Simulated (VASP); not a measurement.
# HfN: phonons from a supercell

Wanted: whether HfN is dynamically stable, and its vibrational spectrum. The start is a cell from a database of measured crystal structures.

Calculated with VASP 6.6.1; PBEsol; plane waves and PAW (Hf_pv, N).

The database entry behind the starting cell differs from later determinations by our own check (about 0.3 % short), so it need not match the best structure at ambient conditions.

## (1) The starting structure

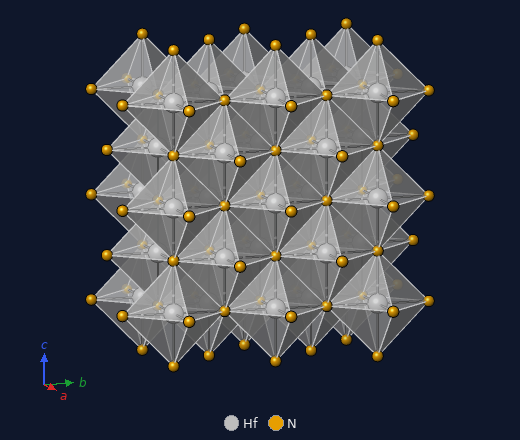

The cell as given, slightly off an axis (hafnium light grey, nitrogen orange). 1×2×2 cells are drawn. This picture shows the conventional cell, with its axes. Some periodic images of atoms are drawn too.

As a file:

```xyz
2
Lattice="0.0000 2.2560 2.2560 2.2560 0.0000 2.2560 2.2560 2.2560 0.0000" Properties=species:S:1:pos:R:3 pbc="T T T"
Hf    0.0000    0.0000    0.0000
N     2.2560    2.2560    2.2560
```

## (2) Relax the host

The later steps need the crystal at this functional's own lattice; a raised cutoff keeps the stress reliable while the cell changes.

Input file INCAR:

```
SYSTEM = HfN
PREC = Accurate
ENCUT = 520
EDIFF = 1E-06
NELM = 120
ISMEAR = 0
SIGMA = 0.05
LREAL = .FALSE.
ALGO = Normal
GGA = PS
NBANDS = 13
LORBIT = 11
LWAVE = .FALSE.
LCHARG = .FALSE.
KPAR = 4
IBRION = 2
NSW = 40
ISIF = 3
EDIFFG = -0.02
POTIM = 0.4
```

Input file POSCAR:

```
HfN
1.0
    0.0000000000      2.2560000000      2.2560000000
    2.2560000000      0.0000000000      2.2560000000
    2.2560000000      2.2560000000      0.0000000000
Hf N
1 1
Direct
    0.0000000000      0.0000000000      0.0000000000
    0.5000000000      0.5000000000      0.5000000000
```

Input file KPOINTS:

```
Automatic mesh
0
Gamma
7 7 7
0 0 0
```

The projector-augmented-wave data sets are Hf_pv and N (PBE family, release 64).

Launch:

```bash
> mpirun -np 4 vasp_std
```

Then come: tight relaxation; force constants in the supercell; modes at the zone centre; modes at the zone centre, bad settings.

**Question.** What will these runs give for the highest frequency?

The spectrum reaches 556 cm⁻¹, and its lowest point lies at 0 cm⁻¹. No mode is imaginary, so the structure is a local minimum as far as this supercell can tell. Frequencies between the wave vectors that fit the supercell are interpolated.

| Property | Result |
| --- | --- |
| highest frequency | 556 cm⁻¹ |
| lowest frequency | 3.0e-6 cm⁻¹ |
| zero point energy | 61.9 meV/atom |
| heat capacity 300 | 19.5 J/K/mol of atoms |

Measured cost of this study's runs, whether or not they are used above (VASP, PBEsol, HfN), all on 4 MPI ranks of AMD EPYC 7R43 (Zen 3), shared host:

| run | atoms | k-mesh | cutoff | wall time |
| --- | --- | --- | --- | --- |
| cell relaxation | 2 | 7×7×7 | 520 eV | 4.8 s |
| cell relaxation | 2 | 13×13×13 | 480 eV | 15 s |
| finite displacements | 54 | 4×4×4 | 480 eV | 75 min |
| finite displacements | 2 | 9×9×9 | 480 eV | 30 s |
| finite displacements (altered settings) | 2 | 9×9×9 | 480 eV | 17 s |

[Lines on the potential files, build, host, timing and source positions are cut from VASP's logs without a mark.]

[Logs are printed without paths, hosts, clocks, repeated set-up lines and the standing remarks that a program may print on its own settings, such as how far it seeks lower states.]

[Hosts, paths, dates, database ids (printed as entryN), source tags and the programs' standing remarks are cut or masked in the printed files.]

[Runs that stopped without an error message from VASP are left out.]
